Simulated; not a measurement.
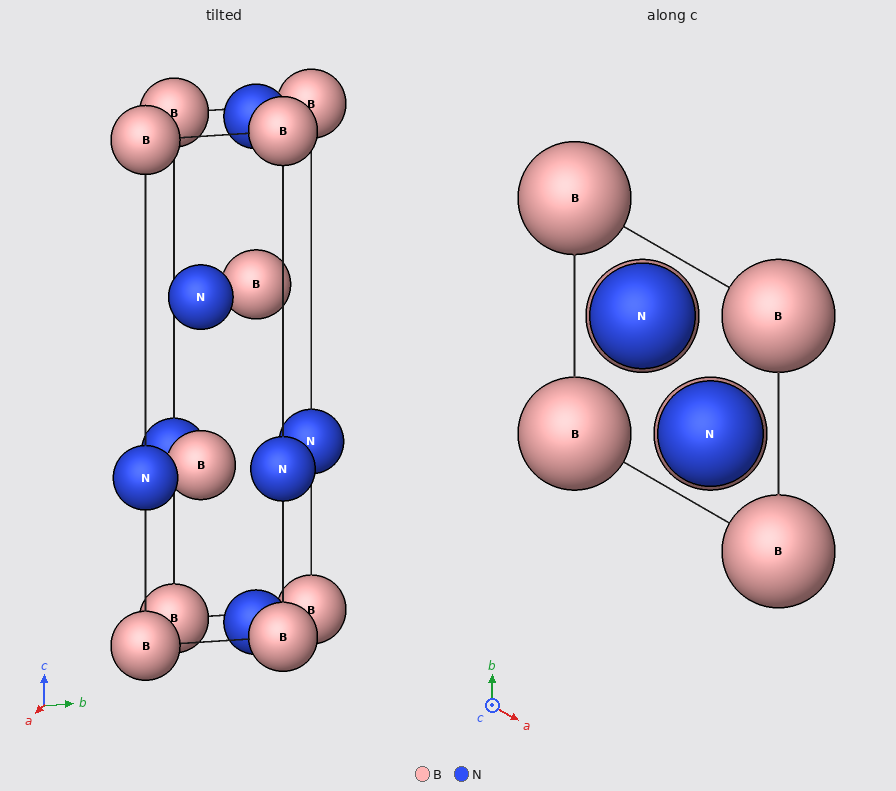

View slightly off an axis and along the c axis, drawn as a spheres-only model. The edges of the conventional unit cell are marked.

BN, space group R3m (No. 160), a = 2.48 Å, b = 2.48 Å, c = 8.81 Å, α = 90.00°, β = 90.00°, γ = 120.00°.

Level of theory: DFT LDA, scalar-relativistic, plane waves, PAW. Settings were a cutoff energy of 420 eV, k-points about 0.27 Å⁻¹ apart, no spin polarisation.

Question: What is the band gap, if any?

Answer: An insulator at this level, with a gap of 3.73 eV on the k-mesh (the true edges may lie between mesh points, so the gap can be somewhat smaller).

Origin of the cell: a structure listed in the Materials Project. It was relaxed with DFT LDA, scalar-relativistic, plane waves, PAW under a constraint or pressure on the cell, so some stress remains.

At this level of theory the cell isn't at rest (compressed, at 5 GPa), so its distances can differ from those at equilibrium, the more so the softer the solid.

Run time: the LDA cell relaxation behind this (2 atoms in its input) took 83 s (wall time) on one thread of Intel Xeon Platinum 8259CL (Skylake/Cascade Lake), with a peak memory of 0.45 GiB. The host was shared, so the time is rough. The program was a development build.
